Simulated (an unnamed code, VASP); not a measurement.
**Fe (Iron-alpha) in two plane-wave programs**

Wanted: the spread between two codes on one cell, functional and k mesh.

Program: the unnamed code. Level of theory: plane waves, with VASP 6.6.1 beside it; relaxation of cell and atoms at r2SCAN. Results are calculated unless marked as measured.

### Step 1. Starting point

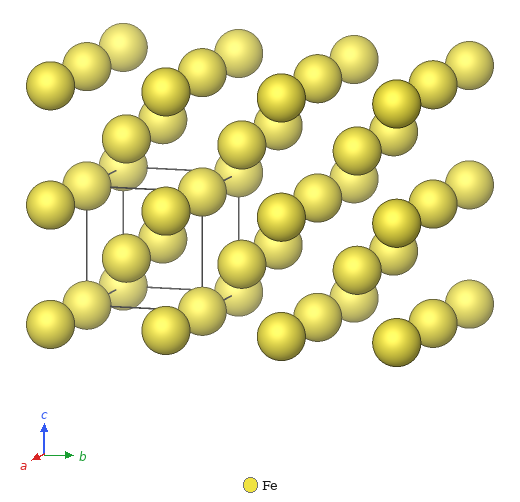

The cell as given, slightly off an axis (iron yellow). 2×3×2 cells are drawn. This picture shows the conventional cell, with its axes. Some periodic images of atoms are drawn too.

Coordinates:

```cif
data_structure
_symmetry_space_group_name_H-M 'P 1'
_symmetry_Int_Tables_number 1
_cell_length_a 2.4825
_cell_length_b 2.4825
_cell_length_c 2.4825
_cell_angle_alpha 109.471
_cell_angle_beta 109.471
_cell_angle_gamma 109.471
_cell_volume 11.78
loop_
_atom_site_label
_atom_site_type_symbol
_atom_site_fract_x
_atom_site_fract_y
_atom_site_fract_z
_atom_site_occupancy
Fe1 Fe 0.00000 0.00000 0.00000 1
```

### Step 2. VASP: relaxation of cell and atoms, r2SCAN

The relaxed volume is the usual yardstick between codes: its relative difference is about their pressure difference at one cell divided by the bulk modulus.

Lines of VASP's logs that name or quote its potential files are left out.

INCAR

```
SYSTEM = Fe
PREC = Accurate
ENCUT = 520
EDIFF = 1E-06
NELM = 100
ISMEAR = -1
SIGMA = 0.05
LREAL = .FALSE.
ALGO = Normal
METAGGA = R2SCAN
LASPH = .TRUE.
NBANDS = 12
ISPIN = 2
MAGMOM = 2.21
LMAXMIX = 4
LORBIT = 11
LWAVE = .FALSE.
LCHARG = .FALSE.
KPAR = 4
IBRION = 2
NSW = 60
ISIF = 3
EDIFFG = -0.01
```

POSCAR

```
Fe
1.0
   -1.4332500000      1.4332500000      1.4332500000
    1.4332500000     -1.4332500000      1.4332500000
    1.4332500000      1.4332500000     -1.4332500000
Fe
1
Direct
    0.0000000000      0.0000000000      0.0000000000
```

KPOINTS

```
Automatic mesh
0
Gamma
11 11 11
0 0 0
```

Potentials, in the order of the species: Fe (PBE family, release 64).

On the command line:

```bash
> mpirun -np 4 vasp_std
```

Numbers of over 12 decimals in the logs are rounded to 6 here.

The log of the run:

```text
[banner, memory and clock lines left out]
running    4 mpi-ranks, on    1 nodes
 distrk:  each k-point on    1 cores,    4 groups
 distr:  one band on    1 cores,    1 groups

 POSCAR found type information on POSCAR Fe
 POSCAR found :  1 types and       1 ions
|                                                                             |
|               ----> ADVICE to this user running VASP <----                  |
|                                                                             |
|     You enforced a specific xc type in the INCAR file but a different       |
|     [... a line on the potential file left out ...]
|     I HOPE YOU KNOW WHAT YOU ARE DOING!                                     |
|                                                                             |

 LDA part: xc-table for (None), standard interpolation
 POSCAR, INCAR and KPOINTS ok, starting setup
 FFT: planning ... GRIDC
 FFT: planning ... GRID_SOFT
 FFT: planning ... GRID
 WAVECAR not read
 entering main loop
       N       E                     dE             d eps       ncg     rms          rms(c)
DAV:   1     0.158918487934E+02    0.15892E+02   -0.40741E+03  2832   0.847E+02
DAV:   2    -0.152053024260E+02   -0.31097E+02   -0.28569E+02  2780   0.139E+02
DAV:   3    -0.160942142884E+02   -0.88891E+00   -0.88089E+00  3112   0.271E+01
DAV:   4    -0.160983089520E+02   -0.40947E-02   -0.40941E-02  2992   0.165E+00
DAV:   5    -0.160983384995E+02   -0.29548E-04   -0.29547E-04  3120   0.144E-01    0.123E+01
DAV:   6    -0.143901672600E+02    0.17082E+01   -0.17186E+01  3184   0.563E+01    0.827E+00
DAV:   7    -0.143158499050E+02    0.74317E-01   -0.17885E+00  3192   0.152E+01    0.469E+00
DAV:   8    -0.143678749282E+02   -0.52025E-01   -0.11572E-01  3352   0.265E+00    0.238E+00
DAV:   9    -0.143563179741E+02    0.11557E-01   -0.12201E-01  3108   0.271E+00    0.102E+00
DAV:  10    -0.143587237148E+02   -0.24057E-02   -0.97512E-02  3028   0.281E+00    0.676E-01
DAV:  11    -0.143656266033E+02   -0.69029E-02   -0.12227E-02  2924   0.111E+00    0.110E-01
DAV:  12    -0.143656189797E+02    0.76236E-05   -0.64720E-05  3072   0.836E-02    0.718E-02
DAV:  13    -0.143656508372E+02   -0.31858E-04   -0.47355E-05  3204   0.540E-02    0.363E-02
DAV:  14    -0.143656654544E+02   -0.14617E-04   -0.41280E-05  3060   0.600E-02    0.874E-03
DAV:  15    -0.143656626571E+02    0.27973E-05   -0.12860E-06  1788   0.994E-03    0.207E-03
DAV:  16    -0.143656620453E+02    0.61174E-06   -0.20752E-07  1440   0.588E-03
   1 F= -.14365662E+02 E0= -.14362907E+02  d E =-.143657E+02  mag=     2.6091
 curvature:   0.00 expect dE= 0.000E+00 dE for cont linesearch  0.000E+00
 trial: gam= 0.00000 g(F)=  0.247E-61 g(S)=  0.169E-02 ort = 0.000E+00 (trialstep = 0.100E+01)
 search vector abs. value=  0.169E-02
 bond charge predicted
       N       E                     dE             d eps       ncg     rms          rms(c)
DAV:   1    -0.143825318449E+02   -0.16869E-01   -0.33857E-01  3056   0.868E+00    0.126E+00
DAV:   2    -0.143661481198E+02    0.16384E-01   -0.12765E-01  3088   0.444E+00    0.129E+00
DAV:   3    -0.143658831683E+02    0.26495E-03   -0.46153E-03  3084   0.838E-01    0.504E-01
DAV:   4    -0.143656832432E+02    0.19993E-03   -0.18364E-04  3156   0.180E-01    0.121E-01
DAV:   5    -0.143655147819E+02    0.16846E-03   -0.24453E-04  3184   0.114E-01    0.180E-02
DAV:   6    -0.143655209058E+02   -0.61239E-05   -0.12438E-05  2876   0.273E-02    0.103E-02
DAV:   7    -0.143655199687E+02    0.93715E-06   -0.35199E-06  2416   0.187E-02
   2 F= -.14365520E+02 E0= -.14362816E+02  d E =0.142077E-03  mag=     2.6088
 trial-energy change:    0.000142  1 .order    0.000091   -0.001692    0.001875
 step:   0.4532(harm=  0.4744)  dis= 0.00000  next Energy=   -14.366041 (dE=-0.379E-03)
 bond charge predicted
       N       E                     dE             d eps       ncg     rms          rms(c)
DAV:   1    -0.143712501451E+02   -0.57292E-02   -0.10238E-01  3056   0.482E+00    0.690E-01
DAV:   2    -0.143663101815E+02    0.49400E-02   -0.40682E-02  3096   0.248E+00    0.724E-01
DAV:   3    -0.143661831057E+02    0.12708E-03   -0.15720E-03  3080   0.501E-01    0.277E-01
DAV:   4    -0.143661097749E+02    0.73331E-04   -0.55250E-05  3128   0.108E-01    0.686E-02
DAV:   5    -0.143660616596E+02    0.48115E-04   -0.62774E-05  3020   0.641E-02    0.135E-02
DAV:   6    -0.143660635757E+02   -0.19161E-05   -0.21680E-06  2852   0.164E-02    0.618E-03
DAV:   7    -0.143660646710E+02   -0.10953E-05   -0.15487E-07  1400   0.509E-03    0.163E-03
DAV:   8    -0.143660649226E+02   -0.25160E-06   -0.60456E-08  1372   0.210E-03
   3 F= -.14366065E+02 E0= -.14363337E+02  d E =-.402877E-03  mag=     2.6090
 curvature:  -0.24 expect dE=-0.145E-07 dE for cont linesearch -0.145E-07
 trial: gam=-0.00599 g(F)=  0.136E-61 g(S)=  0.614E-07 ort = 0.102E-04 (trialstep = 0.891E+00)
 search vector abs. value=  0.102E-09
 reached required accuracy - stopping structural energy minimisation
```

From OUTCAR (step 2):

```text
ion  position               nearest neighbor table
   1  0.000  0.000  0.000-

  LATTYP: Found a body centered cubic cell.
 ALAT       =     2.8665000000

 Subroutine GETGRP returns: Found 48 space group operations
 (whereof 48 operations were pure point group operations)

The static configuration has the point symmetry O_h .

 Found     56 irreducible k-points:

   k-points           NKPTS =     56   k-points in BZ     NKDIM =     56   number of bands    NBANDS=     12

   dimension x,y,z NGX =    18 NGY =   18 NGZ =   18
   dimension x,y,z NGXF=    36 NGYF=   36 NGZF=   36

   ENCUT  =  520.0 eV  38.22 Ry    6.18 a.u.   4.62  4.62  4.62*2*pi/ulx,y,z

   NELECT =       8.0000    total number of electrons

 k-points in reciprocal lattice and weights: Automatic mesh
   0.00000000  0.00000000  0.00000000       0.001
   0.09090909  0.00000000  0.00000000       0.009
   0.18181818  0.00000000  0.00000000       0.009
   0.27272727  0.00000000  0.00000000       0.009
   0.36363636  0.00000000  0.00000000       0.009
   0.45454545  0.00000000  0.00000000       0.009
   0.09090909  0.09090909  0.00000000       0.018
   0.18181818  0.09090909  0.00000000       0.036
   0.27272727  0.09090909  0.00000000       0.036
[...]
-0.45454545 -0.45454545  0.36363636       0.006
  -0.45454545  0.45454545  0.45454545       0.005

 average (electrostatic) potential at core
       1 -48.5397

 E-fermi :   5.5307

 spin component 1
 k-point     1 :       0.0000    0.0000    0.0000
  band No.  band energies     occupation
    ...
      2       2.4926      1.00000
      3       2.4927      1.00000
      4       2.4927      1.00000
      5       3.6990      1.00000
      6       3.6990      1.00000
      7      31.2652      0.00000
      8      31.2653      0.00000
      9      31.2653      0.00000
     10      36.1448      0.00000
     11      36.1448      0.00000
    ...

 k-point     2 :       0.0909    0.0000    0.0000
  band No.  band energies     occupation
    ...
      2       2.4084      1.00000
      3       2.4887      1.00000
      4       2.6682      1.00000
      5       3.6208      1.00000
      6       3.7057      1.00000
      7      28.9802      0.00000
      8      30.6444      0.00000
      9      30.9034      0.00000
     10      34.8643      0.00000
     11      35.2404      0.00000
    ...

 k-point     3 :       0.1818    0.0000    0.0000
  band No.  band energies     occupation
    ...
      2       2.1864      1.00000
      3       2.4481      1.00000
      4       3.1580      1.00000
      5       3.5149      1.00000
      6       3.7288      1.00000
      7      24.7607      0.00000
      8      28.8115      0.00000
      9      30.2268      0.00000
     10      31.8074      0.00000
     11      33.8672      0.00000
    ...

 k-point     4 :       0.2727    0.0000    0.0000
  band No.  band energies     occupation
    ...
      2       1.9048      1.00000
      3       2.5930      1.00000
      4       3.5600      1.00000
      5       3.7702      1.00000
      6       3.8480      1.00000
      7      20.3008      0.00000
      8      26.8220      0.00000
      9      29.1582      0.00000
     10      29.6469      0.00000
     11      33.1551      0.00000
    ...

 k-point     5 :       0.3636    0.0000    0.0000
  band No.  band energies     occupation
    ...
      2       1.6545      1.00000
      3       3.5424      1.00000
      4       3.8200      1.00000
      5       3.9523      1.00000
      6       4.5425      1.00000
      7      16.1650      0.00000
      8      25.3113      0.00000
      9      27.1432      0.00000
     10      29.2647      0.00000
     11      32.9375      0.00000
    ...

 k-point     6 :       0.4545    0.0000    0.0000
  band No.  band energies     occupation
      1       0.1793      1.00000
      2       1.5093      1.00000
      3       3.7278      1.00000
      4       3.8553      1.00000
      5       4.9895      0.99998
      6       5.7256      0.01989
      7      13.0496      0.00000
      8      24.5087      0.00000
      9      26.0318      0.00000
     10      29.0796      0.00000
    ...

  Total       -0.0006515     -0.0006515     -0.0006515      0.0000000     -0.0000000      0.0000000
  in kB       -0.0892673     -0.0892673     -0.0892673      0.0000000     -0.0000000      0.0000000
  external PRESSURE =      -0.0892673 kB  Pullay stress =       0.0000000 kB

  energy-cutoff  :      520.00
  volume of cell :       11.69
      direct lattice vectors                 reciprocal lattice vectors
    -1.429861634  1.429861634  1.429861634     0.000000000  0.349684185  0.349684185
     1.429861634 -1.429861634  1.429861634     0.349684185  0.000000000  0.349684185
     1.429861634  1.429861634 -1.429861634     0.349684185  0.349684185  0.000000000

 POSITION                                       TOTAL-FORCE (eV/Angst)
 -----------------------------------------------------------------------------------
      0.00000      0.00000     -0.00000         0.000000     -0.000000      0.000000
 -----------------------------------------------------------------------------------
    total drift:                                0.000000     -0.000000      0.000000

  FREE ENERGIE OF THE ION-ELECTRON SYSTEM (eV)
  ---------------------------------------------------
  free  energy   TOTEN  =       -14.3660649226 eV

  energy  without entropy=      -14.3606090852  energy(sigma->0) =      -14.36333700

 reached required accuracy - stopping structural energy minimisation

 total charge
# of ion       s       p       d       tot
------------------------------------------
    1        0.480   0.552   6.181   7.213

 magnetization (x)
# of ion       s       p       d       tot
------------------------------------------
    1       -0.014  -0.121   2.815   2.679

[... 6 further parts left out ...]
```

CONTCAR:

```
Fe
   1.00000000000000
    -1.4298616343483697    1.4298616343483697    1.4298616343483697
     1.4298616343483697   -1.4298616343483697    1.4298616343483697
     1.4298616343483697    1.4298616343483697   -1.4298616343483697
  Fe
     1
Direct
     0.0000000000000000    0.0000000000000000    0.0000000000000000
```

(Part 1 of 2 ends here.)

[Lines on the potential files, build, host, timing and source positions are cut from VASP's logs without a mark.]

[Logs are printed without paths, hosts, clocks, repeated set-up lines and the standing remarks that a program may print on its own settings, such as how far it seeks lower states.]

[Hosts, paths, dates, database ids (printed as entryN), source tags and the programs' standing remarks are cut or masked in the printed files.]
